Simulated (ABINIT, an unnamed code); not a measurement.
# A GW chain in ABINIT: BeTe (F-43m), part 2 of 3

Wanted: ground state, empty states, screening and self-energy for BeTe (F-43m).

ABINIT 10.8.3; PBE and many-body steps on it, plane waves. Known limits of the many-body steps: not at the basis limit; no spin-orbit coupling.

So far. Step 2 (Ground state): The gap is indirect, with the least direct gap 1.62 eV higher.

## Step 3: Bands along the symmetry lines

Level of this step: DFT, PBE, plane waves, norm-conserving pseudopotentials (ABINIT).

The cheap functional maps the bands first; the places of the edges decide which points the dearer methods must see.

File run.abi:

```
acell 3*1.0 Angstrom
rprim 
  -0.000000000000 2.831458787600 2.831458787600
  2.831458787600 0.000000000000 2.831458787600
  2.831458787600 2.831458787600 0.000000000000
ntypat 2
znucl 4 52
natom 2
typat 1 2
xred 
  0.000000000000 0.000000000000 0.000000000000
  0.750000000000 0.750000000000 0.750000000000
pp_dirpath "pseudos"
pseudos "Be.upf, Te.upf"
ecut 49
iscf -2
irdden 1
kptopt 0
nkpt 50
kpt 
  0.00000000 0.00000000 0.00000000
  -0.06250000 -0.06250000 0.00000000
  -0.12500000 -0.12500000 0.00000000
  -0.18750000 -0.18750000 0.00000000
  -0.25000000 -0.25000000 0.00000000
  -0.31250000 -0.31250000 0.00000000
  -0.37500000 -0.37500000 0.00000000
  -0.43750000 -0.43750000 0.00000000
  -0.50000000 -0.50000000 0.00000000
  -0.48437500 -0.48437500 0.03125000
  -0.46875000 -0.46875000 0.06250000
  -0.45312500 -0.45312500 0.09375000
  -0.43750000 -0.43750000 0.12500000
  -0.42187500 -0.42187500 0.15625000
  -0.40625000 -0.40625000 0.18750000
  -0.39062500 -0.39062500 0.21875000
  -0.37500000 -0.37500000 0.25000000
  -0.37500000 0.00000000 0.37500000
  -0.32812500 0.00000000 0.32812500
  -0.28125000 0.00000000 0.28125000
  -0.23437500 0.00000000 0.23437500
  -0.18750000 0.00000000 0.18750000
  -0.14062500 0.00000000 0.14062500
  -0.09375000 0.00000000 0.09375000
  -0.04687500 0.00000000 0.04687500
  0.00000000 0.00000000 0.00000000
  0.00000000 0.00000000 0.06250000
  0.00000000 0.00000000 0.12500000
  0.00000000 0.00000000 0.18750000
  0.00000000 0.00000000 0.25000000
  0.00000000 0.00000000 0.31250000
  0.00000000 0.00000000 0.37500000
  0.00000000 0.00000000 0.43750000
  -0.00000000 -0.00000000 0.50000000
  -0.06250000 -0.03125000 0.46875000
  -0.12500000 -0.06250000 0.43750000
  -0.18750000 -0.09375000 0.40625000
  -0.25000000 -0.12500000 0.37500000
  -0.31250000 -0.15625000 0.34375000
  -0.37500000 -0.18750000 0.31250000
  -0.43750000 -0.21875000 0.28125000
  -0.50000000 -0.25000000 0.25000000
  -0.50000000 -0.28125000 0.21875000
  -0.50000000 -0.31250000 0.18750000
  -0.50000000 -0.34375000 0.15625000
  -0.50000000 -0.37500000 0.12500000
  -0.50000000 -0.40625000 0.09375000
  -0.50000000 -0.43750000 0.06250000
  -0.50000000 -0.46875000 0.03125000
  -0.50000000 -0.50000000 0.00000000
istwfk *1
nband 21
nbdbuf 2
tolwfr 1e-08
nstep 40
prtwf 0
prtvol 0
indata_prefix "in"
outdata_prefix "out"
tmpdata_prefix "tmp"
```

Started as:

```console
> OMP_NUM_THREADS=1 mpirun -n 8 abinit run.abi > log
```

Numbers of over 12 decimals in the logs are rounded to 6 here.

The program printed:

```text
.Version 10.8.3 of ABINIT. v10.8.2 released Aug 2026.

 Symmetries : space group F-4 3 m (#216); Bravais cF (face-center cubic)
[... echo of the input left out ...]
== DATASET  1 ==================================================================
-   mpi_nproc: 8, omp_nthreads: 1 (-1 if OMP is not activated)

--- !DatasetInfo
iteration_state: {dtset: 1, }
dimensions: {natom: 2, nkpt: 50, mband: 21, nsppol: 1, nspinor: 1, nspden: 1, mpw: 5044, }
cutoff_energies: {ecut:  49.0, pawecutdg:  -1.0, }
electrons: {nelect:   2.80000000E+01, charge:   0.00000000E+00, occopt:   1.00000000E+00, tsmear:   1.00000000E-02, }

 Real(R)+Recip(G) space primitive vectors, cartesian coordinates (Bohr,Bohr^-1):
 R(1)=  0.0000000  5.3506816  5.3506816  G(1)= -0.0934460  0.0934460  0.0934460
 R(2)=  5.3506816  0.0000000  5.3506816  G(2)=  0.0934460 -0.0934460  0.0934460
 R(3)=  5.3506816  5.3506816  0.0000000  G(3)=  0.0934460  0.0934460 -0.0934460
 Unit cell volume ucvol=  3.0637783E+02 bohr^3
 Angles (23,13,12)=  6.00000000E+01  6.00000000E+01  6.00000000E+01 degrees

 getcut: wavevector=  0.0000  0.0000  0.0000  ngfft=  48  48  48
         ecut(hartree)=     49.000   => boxcut(ratio)=   2.01305

--- Pseudopotential description ------------------------------------------------
- Be Generated using ONCVPSP code by D. R. Hamann
-  4.00000   4.00000  171031                  znucl, zion, pspdat
12 -101130 1 -1 1358                          pspcod,pspxc,lmax,lloc,mmax
     nproj     2     2     0     0
  pspatm : epsatm=    2.91734590
         --- l  ekb(1:nproj) -->
             0   -8.382943   -2.922558
             1   -3.167566   -0.761548
 pspatm: atomic psp has been read  and splines computed

- Te Generated using ONCVPSP code by D. R. Hamann
- 52.00000  24.00000  220131                  znucl, zion, pspdat
12 -101130 3 -1 1294                          pspcod,pspxc,lmax,lloc,mmax
     nproj     2     2     2     2
  pspatm : epsatm=   28.89495404
         --- l  ekb(1:nproj) -->
             0    9.158100   -0.350391
[...]
pspatm: atomic psp has been read  and splines computed

--------------------------------------------------------------------------------

================================================================================
 prteigrs : about to open file out_EIG
 Non-SCF case, kpt    1 (  0.00000  0.00000  0.00000), residuals and eigenvalues=
  6.63E-09  3.36E-09  4.33E-09  7.36E-09  1.92E-09  1.48E-09  1.60E-09  4.94E-09
  1.03E-09  2.28E-09  5.79E-09  3.31E-09  3.54E-09  9.94E-09  2.29E-09  4.58E-09
  6.72E-09  3.05E-09  1.67E-09  1.06E-07  2.06E-06
 -5.6331E+00 -3.7967E+00 -3.7967E+00 -3.7967E+00 -3.4828E+00 -1.1245E+00
 -1.1245E+00 -1.1245E+00 -1.1241E+00 -1.1241E+00 -2.4206E-01  2.0590E-01
  2.0590E-01  2.0590E-01  3.3981E-01  3.3981E-01  3.3981E-01  3.4220E-01
[...]
Non-SCF case, kpt    3 ( -0.12500 -0.12500  0.00000), residuals and eigenvalues=
[...]
7.02E-09  2.92E-09  2.85E-09  2.83E-09  1.60E-05
[...]
Non-SCF case, kpt   49 ( -0.50000 -0.46875  0.03125), residuals and eigenvalues=
[...]
Non-SCF case, kpt   50 ( -0.50000 -0.50000  0.00000), residuals and eigenvalues=
[...]
-1.1243E+00 -1.1243E+00 -1.1242E+00 -1.1240E+00 -1.7689E-01  2.1555E-02
  1.1117E-01  1.1117E-01  2.8040E-01  3.0548E-01  5.6033E-01  5.6033E-01
[...]
--- !ResultsGS
iteration_state: {dtset: 1, }
comment   : Summary of ground state results
lattice_vectors:
- [ -0.0000000,   5.3506816,   5.3506816, ]
- [  5.3506816,   0.0000000,   5.3506816, ]
- [  5.3506816,   5.3506816,   0.0000000, ]
lattice_lengths: [   7.56701,    7.56701,    7.56701, ]
lattice_angles: [ 60.000,  60.000,  60.000, ] # degrees, (23, 13, 12)
lattice_volume:   3.0637783E+02
convergence: {deltae:  0.000E+00, res2:  0.000E+00, residm:  9.997E-09, diffor:  0.000E+00, }
etotal    :  -2.94661690E+02
entropy   :   0.00000000E+00
fermie    :   2.05900995E-01
cartesian_stress_tensor: null
pressure_GPa: null
xred      :
- [  0.0000E+00,   0.0000E+00,   0.0000E+00, Be]
- [  7.5000E-01,   7.5000E-01,   7.5000E-01, Te]
cartesian_forces: null
force_length_stats: {min: null, max: null, mean: null, }

 Integrated electronic density in atomic spheres:
 ------------------------------------------------
 Atom  Sphere_radius  Integrated_density
[...]
================================================================================

 ----iterations are completed or convergence reached----

 Mean square residual over all n,k,spin=   49.938E-10; max=  99.965E-10
 reduced coordinates (array xred) for    2 atoms
       0.000000000000      0.000000000000      0.000000000000
       0.750000000000      0.750000000000      0.750000000000

 cartesian coordinates (angstrom) at end:
    1      0.000000     0.000000     0.000000
    2      4.247188     4.247188     4.247188
 length scales=  1.889726125908  1.889726125908  1.889726125908 bohr
              =  1.000000000000  1.000000000000  1.000000000000 angstroms
 prteigrs : about to open file out_EIG
 Eigenvalues (hartree) for nkpt=  50  k points:
 kpt#   1, nband= 21, wtk=  1.00000, kpt=  0.0000  0.0000  0.0000 (reduced coord)
[...]
kpt#   2, nband= 21, wtk=  1.00000, kpt= -0.0625 -0.0625  0.0000 (reduced coord)
[...]
kpt#   3, nband= 21, wtk=  1.00000, kpt= -0.1250 -0.1250  0.0000 (reduced coord)
[...]
kpt#  49, nband= 21, wtk=  1.00000, kpt= -0.5000 -0.4687  0.0313 (reduced coord)
[...]
0.55705    0.55735    0.62465    0.66939    0.70004
 kpt#  50, nband= 21, wtk=  1.00000, kpt= -0.5000 -0.5000  0.0000 (reduced coord)
  -5.63307   -3.79667   -3.79667   -3.79667   -3.48279   -1.12456   -1.12429   -1.12429
  -1.12415   -1.12400   -0.17689    0.02155    0.11117    0.11117    0.28040    0.30548
   0.56033    0.56033    0.62708    0.67738    0.70328

== END DATASET(S) ==============================================================
================================================================================

 -outvars: echo values of variables after computation  --------
            nband          21
             nkpt          50
          spgroup         216
 [... the other variables as echoed above ...]

 Calculation completed.
```

Numbers from this step:

| Item | Value |
| --- | --- |
| gap | 2.027 eV |
| k of the valence top | 0, 0, 0 |
| k of the conduction bottom | -0.5, -0.5, 0 |
| least direct gap | 3.644 eV |

The gap is 2.027 eV, as in the run before at this level.

The electronic bands at the labelled points (eV, zero at the top of the highest filled band):

```tsv
point	band 11	band 12	band 13	band 14	band 15	band 16	band 17	band 18
Γ	-12.19	0.00	0.00	0.00	3.64	3.64	3.64	3.71
X	-10.42	-5.02	-2.58	-2.58	2.03	2.71	9.64	9.64
U	-10.44	-4.67	-3.78	-2.17	2.75	5.28	7.86	8.13
jump to K	-10.44	-4.67	-3.78	-2.17	2.75	5.28	7.86	8.13
Γ	-12.19	0.00	0.00	0.00	3.64	3.64	3.64	3.71
L	-10.89	-5.43	-1.10	-1.10	3.05	4.62	4.62	7.84
W	-10.39	-4.50	-3.60	-3.12	5.30	5.54	5.60	6.15
X	-10.42	-5.02	-2.58	-2.58	2.03	2.71	9.64	9.64
```

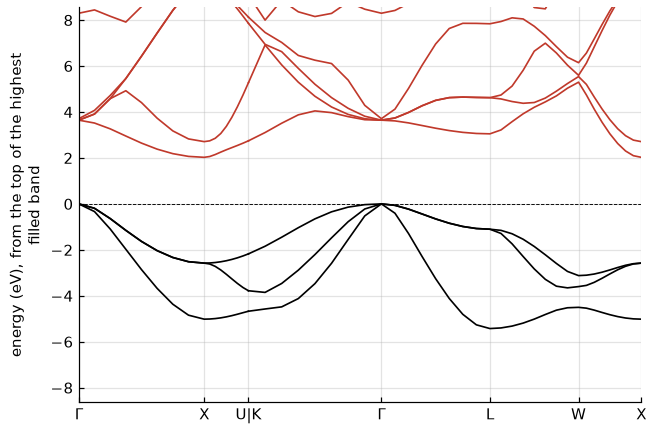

Electronic bands along the path; lines of filled and empty bands in two colours.

## Step 4: Empty states on the mesh, 6×6×6 mesh, 112 bands

The sums over transitions need many empty states on a uniform mesh; this step solves for them.

File run.abi:

```
acell 3*1.0 Angstrom
rprim 
  -0.000000000000 2.831458787600 2.831458787600
  2.831458787600 0.000000000000 2.831458787600
  2.831458787600 2.831458787600 0.000000000000
ntypat 2
znucl 4 52
natom 2
typat 1 2
xred 
  0.000000000000 0.000000000000 0.000000000000
  0.750000000000 0.750000000000 0.750000000000
pp_dirpath "pseudos"
pseudos "Be.upf, Te.upf"
ecut 49
ngkpt 6 6 6
nshiftk 1
shiftk 0 0 0
kptopt 1
chksymbreak 0
iscf -2
irdden 1
istwfk *1
nband 112
nbdbuf 10
tolwfr 1e-09
nstep 60
prtvol 0
indata_prefix "in"
outdata_prefix "out"
tmpdata_prefix "tmp"
```

The program printed:

```text
.Version 10.8.3 of ABINIT. v10.8.2 released Aug 2026.

 Symmetries : space group F-4 3 m (#216); Bravais cF (face-center cubic)
[... echo of the input left out ...]
== DATASET  1 ==================================================================
-   mpi_nproc: 8, omp_nthreads: 1 (-1 if OMP is not activated)

--- !DatasetInfo
iteration_state: {dtset: 1, }
dimensions: {natom: 2, nkpt: 16, mband: 112, nsppol: 1, nspinor: 1, nspden: 1, mpw: 5040, }
cutoff_energies: {ecut:  49.0, pawecutdg:  -1.0, }
electrons: {nelect:   2.80000000E+01, charge:   0.00000000E+00, occopt:   1.00000000E+00, tsmear:   1.00000000E-02, }

 Real(R)+Recip(G) space primitive vectors, cartesian coordinates (Bohr,Bohr^-1):
 R(1)=  0.0000000  5.3506816  5.3506816  G(1)= -0.0934460  0.0934460  0.0934460
 R(2)=  5.3506816  0.0000000  5.3506816  G(2)=  0.0934460 -0.0934460  0.0934460
 R(3)=  5.3506816  5.3506816  0.0000000  G(3)=  0.0934460  0.0934460 -0.0934460
 Unit cell volume ucvol=  3.0637783E+02 bohr^3
 Angles (23,13,12)=  6.00000000E+01  6.00000000E+01  6.00000000E+01 degrees

 getcut: wavevector=  0.0000  0.0000  0.0000  ngfft=  48  48  48
         ecut(hartree)=     49.000   => boxcut(ratio)=   2.01305

--- Pseudopotential description ------------------------------------------------
- Be Generated using ONCVPSP code by D. R. Hamann
-  4.00000   4.00000  171031                  znucl, zion, pspdat
12 -101130 1 -1 1358                          pspcod,pspxc,lmax,lloc,mmax
     nproj     2     2     0     0
  pspatm : epsatm=    2.91734590
         --- l  ekb(1:nproj) -->
             0   -8.382943   -2.922558
             1   -3.167566   -0.761548
 pspatm: atomic psp has been read  and splines computed

- Te Generated using ONCVPSP code by D. R. Hamann
- 52.00000  24.00000  220131                  znucl, zion, pspdat
12 -101130 3 -1 1294                          pspcod,pspxc,lmax,lloc,mmax
     nproj     2     2     2     2
  pspatm : epsatm=   28.89495404
         --- l  ekb(1:nproj) -->
             0    9.158100   -0.350391
[...]
pspatm: atomic psp has been read  and splines computed

--------------------------------------------------------------------------------

================================================================================
 prteigrs : about to open file out_EIG
 Non-SCF case, kpt    1 (  0.00000  0.00000  0.00000), residuals and eigenvalues=
  5.43E-10  5.89E-10  2.78E-10  5.62E-10  1.07E-10  9.07E-11  7.67E-10  7.59E-10
  4.62E-10  6.78E-10  5.87E-10  7.42E-11  3.43E-10  8.79E-10  2.71E-10  3.87E-10
  7.49E-10  9.10E-10  3.85E-10  4.89E-10  5.58E-10  1.14E-10  1.81E-10  2.95E-10
[...]
-5.6331E+00 -3.7967E+00 -3.7967E+00 -3.7967E+00 -3.4828E+00 -1.1245E+00
 -1.1245E+00 -1.1245E+00 -1.1241E+00 -1.1241E+00 -2.4206E-01  2.0590E-01
  2.0590E-01  2.0590E-01  3.3981E-01  3.3981E-01  3.3981E-01  3.4220E-01
[...]
3.1455E+00  3.1455E+00  3.2309E+00  3.2309E+00  3.2309E+00  3.2561E+00
  3.2561E+00  3.2561E+00  3.2578E+00  3.2578E+00  3.2578E+00  3.3319E+00
  3.3450E+00  3.3452E+00  3.3618E+00  3.3762E+00
 prteigrs : prtvol=0 or 1, do not print more k-points.

--- !ResultsGS
iteration_state: {dtset: 1, }
comment   : Summary of ground state results
lattice_vectors:
- [ -0.0000000,   5.3506816,   5.3506816, ]
- [  5.3506816,   0.0000000,   5.3506816, ]
- [  5.3506816,   5.3506816,   0.0000000, ]
lattice_lengths: [   7.56701,    7.56701,    7.56701, ]
lattice_angles: [ 60.000,  60.000,  60.000, ] # degrees, (23, 13, 12)
lattice_volume:   3.0637783E+02
convergence: {deltae:  0.000E+00, res2:  0.000E+00, residm:  9.961E-10, diffor:  0.000E+00, }
etotal    :  -2.94661690E+02
entropy   :   0.00000000E+00
fermie    :   2.05900995E-01
cartesian_stress_tensor: null
pressure_GPa: null
xred      :
- [  0.0000E+00,   0.0000E+00,   0.0000E+00, Be]
- [  7.5000E-01,   7.5000E-01,   7.5000E-01, Te]
cartesian_forces: null
force_length_stats: {min: null, max: null, mean: null, }

 Integrated electronic density in atomic spheres:
 ------------------------------------------------
 Atom  Sphere_radius  Integrated_density
[...]
================================================================================

 ----iterations are completed or convergence reached----

 Mean square residual over all n,k,spin=   42.358E-11; max=  99.611E-11
 reduced coordinates (array xred) for    2 atoms
       0.000000000000      0.000000000000      0.000000000000
       0.750000000000      0.750000000000      0.750000000000

 cartesian coordinates (angstrom) at end:
    1      0.000000     0.000000     0.000000
    2      4.247188     4.247188     4.247188
 length scales=  1.889726125908  1.889726125908  1.889726125908 bohr
              =  1.000000000000  1.000000000000  1.000000000000 angstroms
 prteigrs : about to open file out_EIG
 Eigenvalues (hartree) for nkpt=  16  k points:
 kpt#   1, nband=112, wtk=  0.00463, kpt=  0.0000  0.0000  0.0000 (reduced coord)
[...]
3.14553    3.14553    3.23093    3.23093    3.23093    3.25613    3.25613    3.25613
   3.25775    3.25775    3.25775    3.33194    3.34496    3.34519    3.36183    3.37616
 prteigrs : prtvol=0 or 1, do not print more k-points.

== END DATASET(S) ==============================================================
================================================================================

 -outvars: echo values of variables after computation  --------
            nband         112
             nkpt          16
          spgroup         216
 [... the other variables as echoed above ...]

 Calculation completed.
```

Numbers from this step:

| Quantity | Value |
| --- | --- |
| gap | 2.027 eV |
| k of the valence top | 0, 0, 0 |
| k of the conduction bottom | 0.5, 0.5, 0 |
| least direct gap | 3.644 eV |
| k points computed | 16 |
| lowest point of the top converged band, above the valence top | 76.7690 eV |

On this mesh the gap is 2.027 eV.

## Step 5: Screening, 6×6×6 mesh, 102 bands, screening to 149.7 eV

The RPA dielectric matrix is built and inverted for each q.

This step: RPA screening on PBE, plane waves, norm-conserving pseudopotentials.

run.abi: that of step 4 with these lines changed.

```diff
@@ -20,10 +20,11 @@
 chksymbreak 0
-iscf -2
-irdden 1
 istwfk *1
-nband 112
-nbdbuf 10
-tolwfr 1e-09
-nstep 60
-prtvol 0
+occopt 1
+irdwfk 1
+optdriver 3
+nband 102
+ecuteps 5.5
+inclvkb 2
+awtr 1
+symchi 1
 indata_prefix "in"
```

The program printed:

```text
.Version 10.8.3 of ABINIT. v10.8.2 released Aug 2026.

 Symmetries : space group F-4 3 m (#216); Bravais cF (face-center cubic)
[... echo of the input left out ...]
== DATASET  1 ==================================================================
-   mpi_nproc: 8, omp_nthreads: 1 (-1 if OMP is not activated)

--- !DatasetInfo
iteration_state: {dtset: 1, }
dimensions: {natom: 2, nkpt: 16, mband: 102, nsppol: 1, nspinor: 1, nspden: 1, mpw: 5040, }
cutoff_energies: {ecut:  49.0, pawecutdg:  -1.0, }
electrons: {nelect:   2.80000000E+01, charge:   0.00000000E+00, occopt:   1.00000000E+00, tsmear:   1.00000000E-02, }

 SCREENING: Calculation of the susceptibility and dielectric matrices

 Based on a program developped by R.W. Godby, V. Olevano, G. Onida, and L. Reining.
 Incorporated in ABINIT by V. Olevano, G.-M. Rignanese, and M. Torrent.
.Using double precision arithmetic ; gwpc =  8

[... cell and pseudopotentials left out ...]
--------------------------------------------------------------------------------

 ==== K-mesh for the wavefunctions ====
 Number of points in the irreducible wedge :    16
[... list of points left out ...]
 Together with 24 symmetry operations and time-reversal symmetry
 yields   216 points in the full Brillouin Zone.

 ==== Q-mesh for the screening function ====
 Number of points in the irreducible wedge :    16
[... list of points left out ...]
 Together with 24 symmetry operations and time-reversal symmetry
 yields   216 points in the full Brillouin Zone.

 setmesh: FFT mesh size selected  =    32x   32x   32
          total number of points  =        32768

 vcoul_init : cutoff-mode = AUXILIARY_FUNCTION
 q-points for optical limit:   1
     1)      0.000010    0.000020    0.000030

- screening: taking advantage of time-reversal symmetry
- Maximum band index for partially occupied states nbvw = 14
- Remaining bands to be divided among processors   nbcw = 88
- Number of bands treated by each node ~11

 Number of electrons calculated from density =   28.0000; Expected =   28.0000
 average of density, n =  0.091390
 r_s =    1.3772
 omega_plasma =   29.1612 [eV]

 calculating chi0 at frequencies [eV] :
  1    0.000000E+00    0.000000E+00
  2    0.000000E+00    2.916124E+01

--------------------------------------------------------------------------------
  q-point number  1        q = ( 0.000000, 0.000000, 0.000000) [r.l.u.]
--------------------------------------------------------------------------------
[... chi0 elements left out ...]
 For q-point:  0.000010 0.000020 0.000030
  dielectric constant =   7.3330
  dielectric constant without local fields =   8.4828

  Average fulfillment of the sum rule on Im[epsilon] for q-point    1 :     64.98  [%]
[... wings left out ...]
  q-point number  2        q = ( 0.166667, 0.000000, 0.000000) [r.l.u.]
--------------------------------------------------------------------------------
[... chi0 elements left out ...]
  Average fulfillment of the sum rule on Im[epsilon] for q-point    2 :     77.63  [%]

 [... 14 further q-points ...]
```

Numbers from this step:

| Quantity | Value |
| --- | --- |
| ε∞ with local fields, on this mesh, along the program's q direction | 7.333 |
| the same without local fields | 8.483 |
| plasma frequency | 29.16 eV |
| plane waves in the screening matrix | 169 |

Local fields lower ε∞ by 14 %.

(Continued in part 3 of 3.)

[Paths, hosts, dates, memory and timing lines, banners, echoed tables and standing remarks are left out of the program output.]

[Logs are printed without paths, hosts, clocks, repeated set-up lines and the standing remarks that a program may print on its own settings, such as how far it seeks lower states.]

[Runs of the session that timed out or met a known fault of the program may be left out.]

[Hosts, paths, dates, database ids (printed as entryN), source tags and the programs' standing remarks are cut or masked in the printed files.]

[G0W0 gaps are taken among the corrected bands and points alone; a level outside them can change the order at an edge.]

[Where the unnamed code stands beside ABINIT at settings called matched, ABINIT's density can come from a denser mesh and the files from another edition; pairs whose starting gaps differed by over 0.03 eV were left out, so agreement reads better than it is.]
